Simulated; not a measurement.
Single-point calculation, with input and output: NiSi2

- system: NiSi2 (Fm-3m, 3 atoms in the cell)
- method: DFT, LDA, plane waves, PAW, no spin polarisation

The structure derives from an entry of the Crystallography Open Database. Figures and captions count atoms from 1; the log counts them from 0 in places.

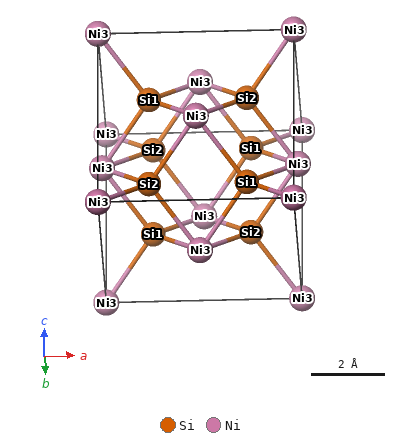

*The input geometry (ball-and-stick view of the cell 4 times as large as that of the calculation, set on its symmetry axes, seen at an oblique angle; atoms are numbered from 1 in the order of the input). An atom can appear more than once, as a periodic image.*

### Input file
```yaml
crystal:
  lattice:
    - [3.8123023566, 0.0, 0.0]
    - [0.0, 5.3914096965, 0.0]
    - [1.9061511783, 2.6957048483, 1.9061511783]
  atoms:
    - { symbol: Si, position: [0.5, 0.25, 0.0] }
    - { symbol: Si, position: [0.5, 0.75, 0.0] }
    - { symbol: Ni, position: [0.0, 0.0, 0.0] }
kpoints:
  mp_grid: { grid: [9, 7, 18] }
hamiltonian:
  xc: lda
scf:
  occupations: { method: gaussian, width: 0.1 }
output:
  forces: true
  eigenvalues: true
  stress: true
```

Run on 2 threads of AMD EPYC (Zen 5), 32 GiB of memory available, shared host.

Launch command:
```bash
dft run input.yaml --threads 2 --pin off --max-ram 5120MiB --backend cpu --events-out ev --progress --plain --runs-dir out
```

### Log
```
Warning: crystal.symmetry: narrowed to the stabiliser of the k-point mesh — unitary ops 48 → 4; excluded 44 operations that carry a point of the 9×7×18 mesh (shift [0, 0, 0]) off the mesh (the run samples exactly the mesh kpoints.mp_grid names, as under crystal.symmetry.detect: false, and its converged state has the mesh's symmetry, not the crystal's; ε∞, the Born charges and the force constants of a linear response (`dielectric:` by the response, `phonons.method: dfpt`) are averaged over those of the crystal's operations that the state keeps within a tolerance, where `mesh_tensors`, `unaveraged_element` or `gamma_mean_max_change_ev_ang2` stands beside them; a row that `dielectric.field_direction` solves alone is averaged likewise, with nothing beside; a Γ-centred mesh of equal divisions is mapped onto itself by every operation and keeps the whole group, as does a half-shifted one under kpoints.further_shifts: images)
Engine: dft, x86_64-unknown-linux-gnu
Pseudopotentials: kind: paw
Pseudopotential: Si, paw, valence charge 4, recommended cutoff 420 eV (normal), Si.paw
Pseudopotential: Ni, paw, valence charge 18, recommended cutoff 420 eV (normal), Ni.paw
Functional definition: SPW92
  exchange = slater_x
  correlation = pw_c
Crystal: 3 atoms, lattice volume = 39.178 Å³
Basis set: ecut = 420 eV, 749 PW (Γ)
Bands: 17, of which v1, the nominal top of the filled ones, is band 13 counted from 1 (12 counted from 0)
Symmetry: 4 space group operations
k-points: 320 of 1134
Non-local potential: Si, projectors of the file, l = 0: 2, l = 1: 2, l = 2: 2
Non-local potential: Ni, projectors of the file, l = 0: 3, l = 1: 2, l = 2: 3, l = 3: 1
PAW form: soft (Blöchl's): semilocal exchange-correlation on the pseudo side does not see the compensation charge
PAW frozen core: Si, regenerated for the run's functional, and the local potential with it (the file was generated under x = pbe(κ = 0.804, μ = 0.2195149727645171), c = pbe(β = 0.06672455060314922))
PAW frozen core: Ni, regenerated for the run's functional, and the local potential with it (the file was generated under x = pbe(κ = 0.804, μ = 0.2195149727645171), c = pbe(β = 0.06672455060314922))
PAW one-centre angular grid: Si, 110 points (default); XC on 64 Gauss nodes
PAW one-centre angular grid: Ni, 590 points (default); XC on 64 Gauss nodes
Initial density: superposition of atomic densities (neutral atoms: chi_scale 0, normalization atom), corrected by the library's trained network
Initial wavefunctions: pseudopotential atomic-orbital guess
Functional: x = slater, c = lda
SCF iter   1: F=—  HF=-6992.082847 eV  |F-HF|=—  |Δ(HF+E_count)|=         —  Δρ=1.65e-2  dr2=5.42e-2  ethr=1.77e-3  ⟨swp⟩=5.0  Hψ=27921  notcnv=0
preconditioner: auto → Kerker (q_TF=auto, 2.548 Å⁻¹)  [metal: Δε(μ)=0.024 eV  Ē_g=8.268 eV  σ=0.100 eV  W_gap=0.13  n_scr=14 (ndim 8)  ℏωp=25.2 eV  f_vac=0.000  D(μ)=0.86/eV (n_scr^D=0)]
SCF iter   2: F=—  HF=-6992.075211 eV  |F-HF|=—  |Δ(HF+E_count)|=   7.64e-3  Δρ=3.89e-3  dr2=3.64e-3  ethr=2.08e-4  ⟨swp⟩=3.0  Hψ=10984  notcnv=0  defer=15
SCF iter   3: F=—  HF=-6992.074415 eV  |F-HF|=—  |Δ(HF+E_count)|=   7.96e-4  Δρ=1.53e-3  dr2=8.59e-4  ethr=1.40e-5  ⟨swp⟩=1.0  Hψ=5423  notcnv=0  defer=15
SCF iter   4: F=—  HF=-6992.074056 eV  |F-HF|=—  |Δ(HF+E_count)|=   3.59e-4  Δρ=3.81e-4  dr2=8.31e-5  ethr=3.30e-6  ⟨swp⟩=2.5  Hψ=7591  notcnv=0  defer=15
SCF iter   5: F=—  HF=-6992.074032 eV  |F-HF|=—  |Δ(HF+E_count)|=   2.34e-5  Δρ=6.78e-5  dr2=1.88e-6  ethr=3.20e-7  ⟨swp⟩=2.6  Hψ=7731  notcnv=0  defer=15
SCF iter   6: F=—  HF=-6992.074033 eV  |F-HF|=—  |Δ(HF+E_count)|=   6.23e-7  Δρ=4.93e-5  dr2=7.92e-7  ethr=7.25e-9  ⟨swp⟩=2.0  Hψ=9539  notcnv=0  defer=15
SCF iter   7: F=-6992.074033 eV  HF=-6992.074033 eV  |F-HF|=8.28e-9  |Δ(HF+E_count)|=   6.16e-9  Δρ=9.85e-6  dr2=2.82e-8  ethr=3.85e-10  ⟨swp⟩=3.2  Hψ=23061  notcnv=0
SCF 1 converged in 7 iterations: F = -6992.074033 eV  dr2 = 2.82e-8
  greatest PAW one-centre occupation: 1.001 electrons in one spin orbital (limit 2), on the Ni atom at site 2 (counted from 0), in its partial waves of l = 1
SCF converged after 7 iterations
Free energy (F): -6992.074033 eV
Harris-Foulkes:  -6992.074033 eV  (|F-HF|=8.28e-9)
Internal energy: -6992.070000 eV  (E = F + TS)
E sigma→0 (E₀):  -6992.072016 eV
Entropy (-TS):   -0.004033 eV (-1.344 meV/atom)
Fermi energy:    13.146600 eV
--- Per-component energies (eV) ---
  E_band       = -344.654395
  E_kinetic    = 372.395531
  E_local      = -4902.908801  (includes V_loc(G=0)·N_el)
  E_nonlocal   = 685.329517
  E_hartree    = 2117.949243
  E_xc         = -198.911330
  E_vxc        = -210.037971  (∫ρ·V_xc dr)
  E_paw        = -2531.837589  (= ΣΔE_a)
  E_vpaw       = -525.319863  (= ΣTr[D̂ρ^β])
  E_aug_tail   = 0.000400  (compensation charges beyond the density's cutoff)
  E_ewald      = -2534.689752
  E_core_change = 0.602782  (= ΣΔE_core)
  E_smearing   = -0.004033  (= −TS)
  E_closure    = -0.000000  (closes the sum)
  Σ components = -6992.074033   (vs F -6992.074033, Δ=0.00e0)
--- Forces (eV/Å), atoms counted from 1 ---
  atom   1  Si     0.00000000    -0.00480829     0.01519274
  atom   2  Si     0.00000000     0.00480829    -0.01519274
  atom   3  Ni    -0.00000000     0.00000000     0.00000000
  max |Σ_I F_I| component: 1.73e-18 eV/Å
--- Stress (GPa, compression-positive) ---
       -3.549532       0.000000       0.000000
        0.000000      -3.356687       0.279211
        0.000000       0.279211      -3.945597
  P = ⅓ Tr σ = -3.6173 GPa (-36.173 kbar)
--- Band table (eV; the first three rows and the last of 320) ---
  k-point 0: bands = ["-90.6901", "-51.5249", "-51.5228", "-51.5176", "-0.7503", "7.8698", "7.8723", "7.8732", "9.5882", "9.5918", "12.8148", "14.8920", "14.8939", "14.8946", "15.4091", "15.4105", "15.4113"]
  k-point 1: bands = ["-90.6901", "-51.5250", "-51.5228", "-51.5176", "-0.6276", "7.6453", "7.8795", "7.9267", "9.5404", "9.5923", "12.6867", "13.6028", "14.1158", "14.9340", "15.3013", "16.3854", "16.8067"]
  k-point 2: bands = ["-90.6901", "-51.5252", "-51.5228", "-51.5177", "-0.2618", "7.0589", "7.8706", "8.0804", "9.4135", "9.6062", "11.9787", "12.0635", "14.3155", "14.6066", "15.0600", "16.1453", "17.0546"]
  k-point 319: bands = ["-90.6901", "-51.5251", "-51.5235", "-51.5180", "2.5009", "3.1912", "8.2258", "8.3101", "9.2798", "9.7290", "9.7554", "11.4522", "11.5924", "14.3532", "15.1626", "15.7977", "16.0757"]
```

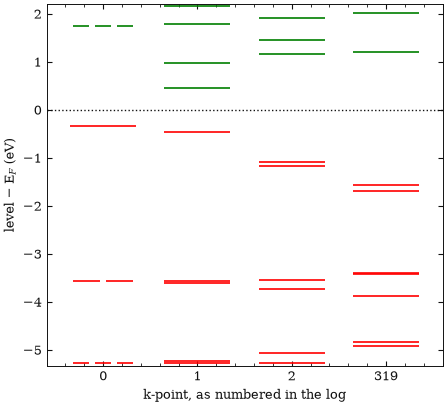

*Kohn–Sham levels near the Fermi level (dotted) at the few k-points that the log prints; levels within 0.02 eV of each other stand side by side.*

The system is metallic on the full mesh.

### Summary

| quantity | value |
| --- | --- |
| outcome | converged |
| space group (tolerance 0.01 Å) | Fm-3m (225) |
| electrons treated | 26 |
| free energy | −6992.0740 eV |
| Fermi energy | 13.147 eV |
| gap on the k-point mesh | none (metallic) |
| pressure | −3.62 GPa |
| largest force (length of the vector) | 0.016 eV/Å |
| wall time | 2 s (CPU time 3.9 s) |
| peak memory | 0.52 GiB |

### Remarks

Settings chosen away from the usual ones: hamiltonian.xc set to lda (from pbesol); basis.ecutwfc removed. The program warns: the k-point mesh lowers the symmetry that the run can use. The run has no spin polarisation, so a magnetic state may lie lower.
